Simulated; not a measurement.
# The vacancy V_N in AlN (P6_3mc) at charge +2, part 2 of 2

Wanted: the geometry of V_N at charge +2 in AlN (P6_3mc), and the states that it brings. We take a cell of 72 host atoms with 1 N taken out.

Plane-wave PAW DFT, r2SCAN; relaxation and single points of a defect supercell at fixed charge in a uniform background.

So far: Starting point; Relaxation, r2SCAN.

## Step 2: Relaxation, r2SCAN (continued)

Level of this step: plane-wave PAW DFT, r2SCAN; relaxation of all atoms of a defect supercell at fixed charge in a uniform background; PAW set soft_1.

Relaxation path:

| step | energy less that of the first step (eV) | largest force component (eV/Å) |
| --- | --- | --- |
| 1 | 0.0000 | 2.0283 |
| 2 | -2.3656 | 1.4502 |
| 3 | -3.2423 | 0.8527 |
| 4 | -3.4137 | 0.1874 |
| 5 | -3.4241 | 0.1179 |
| 6 | -3.4286 | 0.0629 |
| 7 | -3.4292 | 0.0488 |
| 8 | -3.4296 | 0.0040 |
| 9 | -3.4296 | 0.0041 |

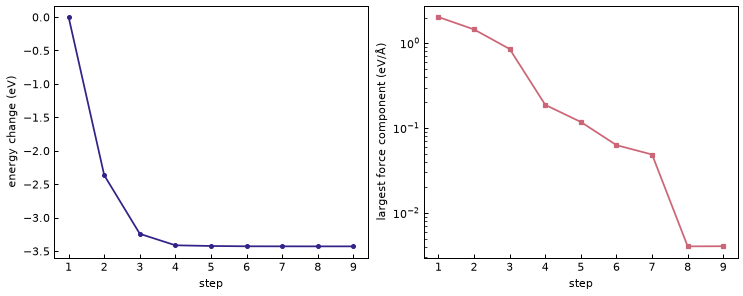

Energy and largest force along the relaxation.

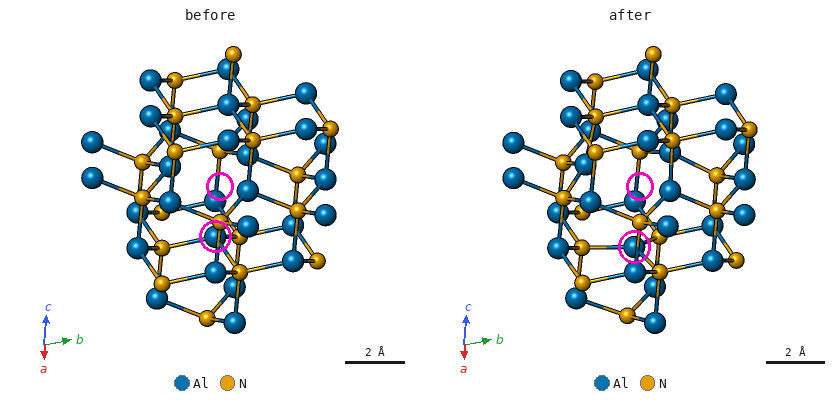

Before and after: the atoms that start within 5 Å of the centre. Al33, which moves most, is ringed if it is among them. A ring with no atom in it marks the empty centre.

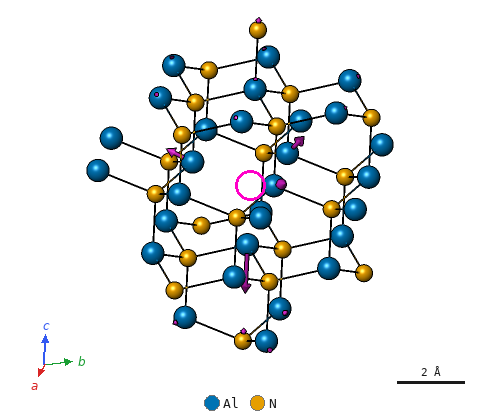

Displacements in the relaxation from the typed sites near the centre, exaggerated, the mean shift taken out; the longest in the cell stands for 0.40 Å. A ring marks the centre wherever it is empty.

The atoms that moved most (Å, from the sites as typed, ahead of the random displacement, the mean shift of all atoms taken out):

```csv
atom,dx,dy,dz,length
Al33,0.000,0.000,-0.398,0.398
Al26,-0.001,-0.178,0.074,0.193
Al57,0.153,0.090,0.074,0.192
Al34,-0.151,0.087,0.075,0.190
N38,-0.003,0.001,0.059,0.059
Al37,-0.037,0.021,-0.030,0.052
Al61,0.036,0.022,-0.029,0.051
Al30,-0.001,-0.042,-0.029,0.051
```

The largest force component ends at 0.0041 eV/Å, within the tolerance of 0.02 eV/Å. The energy fell by 3.43 eV, counted from the randomly displaced start.

Neighbours of the ideal centre at the end:

| atom | distance (Å) |
| --- | --- |
| Al26 | 2.076 |
| Al34 | 2.077 |
| Al57 | 2.080 |
| Al33 | 2.302 |
| N32 | 3.069 |
| N39 | 3.072 |
| N63 | 3.072 |
| N28 | 3.082 |
| N35 | 3.085 |
| N59 | 3.085 |
| N27 | 3.095 |
| N58 | 3.098 |
| N3 | 3.099 |
| N11 | 3.101 |
| N66 | 3.104 |
| N42 | 3.104 |

## Step 3: Levels and charges at this geometry

Defect states can disperse in a cell of this size, so the energy is taken again at a 2×2×2 shifted mesh, on the relaxed structure. This run also reports how far each state near the gap is spread, and the spin density at the nuclei.

The sampling is now a 2×2×2 shifted mesh.

qp2_M1.point/input.yaml

```yaml
crystal:
  checkpoint: "../qp2_M1.relax.run"
  host: checkpoint
total_charge: 2
basis:
  ecutwfc: 500
  xc_grid: 2
hamiltonian:
  xc: r2scan
  pseudopotentials: { kind: paw, paw: { folder: soft_1 } }
kpoints:
  mp_grid: { grid: [2, 2, 2], shift: [0.5, 0.5, 0.5] }
magnetization:
  spin_polarized: true
  initial_magnetization: 1
  spin_locking: { lock_magnetization: hard }
scf:
  occupations: { method: fermi_dirac, width: 0.01 }
  max_iter: 60
output:
  forces: true
  eigenvalues: true
  charged_corrections:
    epsilon: [4.49, 4.49, 4.72]
    static_epsilon: [8.15, 8.15, 9.65]
    defect_position: [0.555556, 0.444444, 0.440398]
  eigenstates: { localisation: true }
  populations: true
  efg: {}
checkpoint:
  read: "../qp2_M1.relax.run"
  write: "../qp2_M1.point.run"
  compress: false
  write_wavefunctions: false
  write_every: 100000
```

On the command line:

```
$ dft run input.yaml --threads 4 --pin off --max-ram 7536MiB --backend cpu --events-out ev --progress --plain --runs-dir out
```

Numbers of over 12 decimals in the logs are rounded to 6 here.

The program printed:

```text
[...]
crystal.checkpoint: the structure is that of <dir>, a `relax` run, at its step 9: its result, under r2scan at a charge of 2 e; 71 atoms read, 0 with a starting moment; crystal.structure_sha256 for this input is
[...]
Crystal: 71 atoms, lattice volume = 748.907 Å³
Basis set: ecut = 500 eV, 18913 PW (Γ), exchange–correlation on 144×144×150 points (8 copies of the dense FFT grid, shifted against one another)
Bands: 212, of which v1, the nominal top of the filled ones, is band 141 counted from 1 (140 counted from 0)
Symmetry: 1 space group operations
[...]
k-points: 4 of 8 (time reversal used)
[...]
Stability of the state it starts from, as read at its close in the collinear treatment: not read, because the mixer in use, unlike msr1, does not test its closes by its own steps (another_mixer); its run was given moments
Starting moments: Σ|m| = 1 μB on 71 of 71 sites; this step starts from the density that it was given
[...]
SCF iter   9: F=-33052.721642 eV  HF=-33052.721642 eV  |F-HF|=4.94e-9  |Δ(HF+E_count)|=   1.69e-8  Δρ=7.93e-7 (↑7.93e-7 ↓7.79e-7)  dr2=1.69e-8  dr2_τ=1.13e-10  dr2_m=1.41e-10  M=1.000 μB ∫|m|=1.094 μB  ethr=1.81e-11  ⟨swp⟩=3.2  Hψ=3823  notcnv=0
SCF 1 converged in 9 iterations: F = -33052.721642 eV  dr2 = 1.69e-8
[...]
this state was not tested for a lower state beside it, because the mixer in use, unlike msr1, does not test its closes by its own steps (another_mixer; see scf.mixing.algorithm and scf.lower_state_search)
SCF converged after 9 iterations
Magnetization: 1.0000 μB (141.0000 up, 140.0000 down)
Absolute magnetization: 1.0969 μB (∫|ρ↑−ρ↓|, with the PAW one-centre terms)
[...]
Per-site moments (μB) at R_I (Å): [(-6.97114068360725e-5, 0.772522), (3.672278770532542e-5, 0.776486), (0.018353, 0.757213), [... 68 left out ...]
Free energy (F): -33052.721642 eV
[...]
Internal energy: -33052.721642 eV  (E = F + TS)
E sigma→0 (E₀):  -33052.721642 eV
Fermi energy:    8.025302 (↑ 9.287100, ↓ 7.655459) eV
[...]
--- Forces (eV/Å), atoms counted from 1 ---
  atom   1  Al     0.02600346    -0.01689755    -0.03023085
  atom   2  Al    -0.03138474     0.01685291    -0.01915592
  [... 23 atoms left out ...]
  atom  26  Al    -0.00083056    -0.00090521    -0.00191198
  [... 1 atom left out ...]
  atom  28  N     -0.02939609     0.04409243    -0.00611294
  [... 3 atoms left out ...]
  atom  32  N     -0.02796290     0.02294274     0.03562350
  atom  33  Al     0.03848363    -0.02355472    -0.02783503
  atom  34  Al    -0.03766239     0.01983632    -0.03306885
  atom  35  N     -0.03343229     0.02240237     0.02483846
  [... 3 atoms left out ...]
  atom  39  N     -0.03021508     0.01588477     0.01193322
  [... 17 atoms left out ...]
  atom  57  Al     0.00264774     0.00238883     0.00149503
  [... 1 atom left out ...]
  atom  59  N     -0.05117748     0.00023030    -0.00720842
  [... 3 atoms left out ...]
  atom  63  N     -0.03635183     0.01446277     0.03174994
  [... 8 atoms left out ...]
  max |Σ_I F_I| component: 4.71e-3 eV/Å
--- PAW observables at the nuclei: V_zz in 10²¹ V/m², potentials from the cell's mean, atoms counted from 1 ---
  [... 50 lines on atoms farther from the defect left out ...]
  atom  26  Al V_zz =    +7.332126   η = 0.0965   by run symmetry: allowed
            electrostatic potential = -1230.007757 V   contact ρ = 10109.545960 e/Å³   contact ρ_s (e/Å³): all electrons +0.277836, valence +0.267032
  [... 2 lines on atoms farther from the defect left out ...]
  atom  28  N  V_zz =    +0.786528   η = 0.7135   by run symmetry: allowed
[...]
atom  32  N  V_zz =    +0.917541   η = 0.4370   by run symmetry: allowed
[...]
atom  33  Al V_zz =    +8.743873   η = 0.0093   by run symmetry: allowed
[...]
atom  34  Al V_zz =    +7.254550   η = 0.0876   by run symmetry: allowed
[...]
atom  35  N  V_zz =    +0.786942   η = 0.6676   by run symmetry: allowed
[...]
atom  39  N  V_zz =    +0.936685   η = 0.3973   by run symmetry: allowed
[...]
atom  57  Al V_zz =    +7.324868   η = 0.0971   by run symmetry: allowed
[...]
atom  59  N  V_zz =    +0.787035   η = 0.7140   by run symmetry: allowed
[...]
atom  63  N  V_zz =    +0.919291   η = 0.4356   by run symmetry: allowed
[...]
F Makov-Payne    = n/a  (the rows are of the electrons' constant alone; dft place-levels tells what screens the charge)
[...]
--- Band table (eV; the first three rows and the last of 8) ---
[...]
[... further k-points left out ...]
--- Löwdin populations: 71 sites ---
  site symbol       q [e]    m [muB]
     0     Al      1.8391    -0.0017
     1     Al      1.8408    -0.0022
  [... 23 atoms left out ...]
    25     Al      1.9336     0.1758
  [... 1 atom left out ...]
    27      N      6.0529     0.0227
  [... 3 atoms left out ...]
    31      N      6.0417     0.0356
    32     Al      1.8808     0.0714
    33     Al      1.9369     0.1793
    34      N      6.0534     0.0229
  [... 3 atoms left out ...]
    38      N      6.0417     0.0361
  [... 17 atoms left out ...]
    56     Al      1.9338     0.1762
  [... 1 atom left out ...]
    58      N      6.0529     0.0227
  [... 3 atoms left out ...]
    62      N      6.0417     0.0356
  [... 8 atoms left out ...]
  spilling = 0.008418 (of n_electrons = 281.000000)
```

Elapsed: 3.6 min, on 4 threads of Intel Xeon Platinum 8259CL at 2.50GHz (Skylake/Cascade Lake), shared host; peak memory 4.4 GiB; 13 min of CPU time.

Under r2SCAN at a 2×2×2 shifted mesh the largest force component on this structure is 0.05 eV/Å.

States next to the filling edge at the first k-point, on the run's own zero (eigenstates.tsv). The participation number counts the atoms that a state is spread over, of 71; bands count from 0.

| spin | band | energy (eV) | occupation | participation | largest share on | share |
| --- | --- | --- | --- | --- | --- | --- |
| down | 134 | 6.228 | 1.00 | 36.0 | N7 | 0.05 |
| down | 135 | 6.239 | 1.00 | 34.7 | N62 | 0.06 |
| down | 136 | 6.341 | 1.00 | 43.4 | N38 | 0.04 |
| down | 137 | 6.435 | 1.00 | 34.8 | N23 | 0.07 |
| down | 138 | 6.500 | 1.00 | 36.3 | N23 | 0.05 |
| down | 139 | 6.587 | 1.00 | 37.4 | N50 | 0.05 |
| down | 140 | 8.870 | 0.00 | 10.3 | Al34 | 0.17 |
| down | 141 | 11.775 | 0.00 | 11.3 | Al57 | 0.19 |
| down | 142 | 11.919 | 0.00 | 13.8 | Al33 | 0.22 |
| down | 143 | 12.002 | 0.00 | 11.1 | Al34 | 0.22 |
| down | 144 | 12.676 | 0.00 | 52.0 | Al34 | 0.04 |
| up | 135 | 6.230 | 1.00 | 33.9 | N62 | 0.06 |
| up | 136 | 6.326 | 1.00 | 43.5 | N38 | 0.04 |
| up | 137 | 6.428 | 1.00 | 34.2 | N23 | 0.07 |
| up | 138 | 6.492 | 1.00 | 36.1 | N23 | 0.06 |
| up | 139 | 6.577 | 1.00 | 36.8 | N50 | 0.05 |
| up | 140 | 7.339 | 1.00 | 12.7 | Al34 | 0.15 |
| up | 141 | 11.235 | 0.00 | 8.7 | Al57 | 0.22 |
| up | 142 | 11.448 | 0.00 | 8.6 | Al34 | 0.26 |
| up | 143 | 11.583 | 0.00 | 10.6 | Al33 | 0.26 |
| up | 144 | 12.656 | 0.00 | 50.3 | Al34 | 0.04 |
| up | 145 | 12.843 | 0.00 | 63.9 | Al36 | 0.03 |

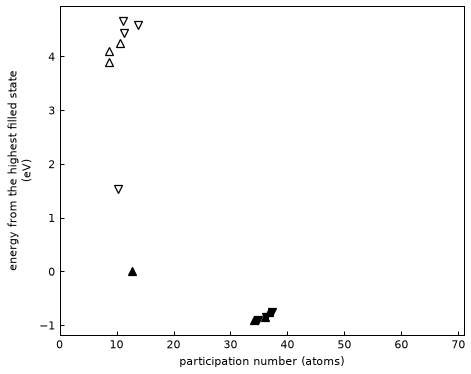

States next to the filling edge at the first k-point: energy against spread. Filled marks are occupied, open marks empty; triangles up and down are the spins.

Under r2SCAN at the first k-point of a 2×2×2 shifted mesh, the highest filled state is spin up, spread over 13 of 71 atoms, and the lowest empty one, 1.53 eV above it, is spin down, spread over 10 of 71 atoms.

Löwdin populations of the atoms near the centre, and their excess over far atoms of the same element, which can also hold differences between inequivalent host sites (the log counts sites from 0):

```
atom  distance from the centre (Å)  electrons  excess
Al26                          2.08      1.934   0.086
Al34                          2.08      1.937   0.089
Al57                          2.08      1.934   0.086
Al33                          2.30      1.881   0.033
 N32                          3.07      6.042  -0.014
 N39                          3.07      6.042  -0.014
 N63                          3.07      6.042  -0.014
 N28                          3.08      6.053  -0.003
```

The atoms' spheres hold 0.30 of the 1 μB, none over 0.03 μB.

Contact couplings A = (2/3) μ0 ge μB gN μN ρs / (2S h), for each element's most abundant magnetic isotope:

```csv
atom,isotope,distance from the centre (Å),contact spin density (e/Å³),A (MHz)
Al34,27Al,2.08,0.296,51.1
Al57,27Al,2.08,0.279,48.2
Al26,27Al,2.08,0.278,48.0
Al10,27Al,4.78,0.0689,11.9
Al41,27Al,4.78,0.0689,11.9
Al36,27Al,3.11,0.0666,11.5
Al18,27Al,4.78,0.0631,10.9
Al33,27Al,2.30,-0.0462,-8.0
N39,14N,3.07,0.0971,4.7
N63,14N,3.07,0.0958,4.6
```

From the caveats of place-levels on the r2SCAN run of this state at a 2×2×2 shifted mesh, each cut to its opening words:

- charge +2 (1 μB): it parts from the run that its charge is read beside by 2 carriers, of which the mean alone is read, by its potential at epsilon [4.49, 4.49, 4.72], taken for [...]
- charge +2 (1 μB): its alignment with the host at atomic sites is doubtful: the mean over the far sites moves by -0.0585 eV from their farther parts to their nearer, more than [...]
- charge +2 (1 μB): flagged: stability check not made

## Step 4: Summary of results

```
charge                                                                 : +2
total moment                                                           : 1.00 μB, locked in the input
energy gained in the first finished relaxation of this state as set up : 3.43 eV, from the randomly displaced start
largest displacement from the ideal sites                              : 0.40 Å
atoms nearest to the centre                                            : Al 2.08, Al 2.08, Al 2.08, Al 2.30, N 3.07, N 3.07, N 3.07, N 3.08, N 3.08, N 3.08, N 3.10, N 3.10, N 3.10, N 3.10 Å
correction by place-levels, image charge and alignment (r2SCAN)        : 0.74 eV
highest filled state at the first k-point                              : spin up, spread over 13 of 71 atoms
lowest empty state at the first k-point                                : 1.53 eV above it, spin down, spread over 10 of 71 atoms
largest contact hyperfine coupling                                     : 51 MHz (27Al, Al34)
```

At charge +2 the cell relaxes by 3.43 eV from its start (a figure that depends in part on that start) in its first finished relaxation; after the last one (r2SCAN) atoms stand up to 0.40 Å from the ideal sites; at the first k-point the highest filled state is spread over 13 of 71 atoms and the lowest empty one lies 1.53 eV above it. place-levels (r2SCAN) holds charge +2 at 1 μB, and puts (+3/+2) at -0.01 eV and (+2/+1) at 0.35 eV above the valence top, with a gap of 4.88 eV. The energy fell by 3.430 eV from the randomly displaced start; against the sites as typed, Al33 ends farthest off, by 0.40 Å, once the mean shift is taken out. Against a neutral run at the same places, place-levels reads the difference in charge as narrow (1.60 Å where it is widest against the cell, wide from 1.72 Å); the carrier so read can be that of either run. Limits: r2SCAN makes the gap too small and tends to spread out bound carriers.

[Logs are printed without paths, hosts, clocks, repeated set-up lines and the standing remarks that a program may print on its own settings, such as how far it seeks lower states.]

[Hosts, paths, dates, database ids (printed as entryN), source tags and the programs' standing remarks are cut or masked in the printed files.]

[A defect's name tells the site on which it was built; relaxed atoms can leave that site.]

[For some hosts the program warned that the k-mesh of the response run may be too coarse for force constants and the static dielectric constant; such warnings are not shown here.]
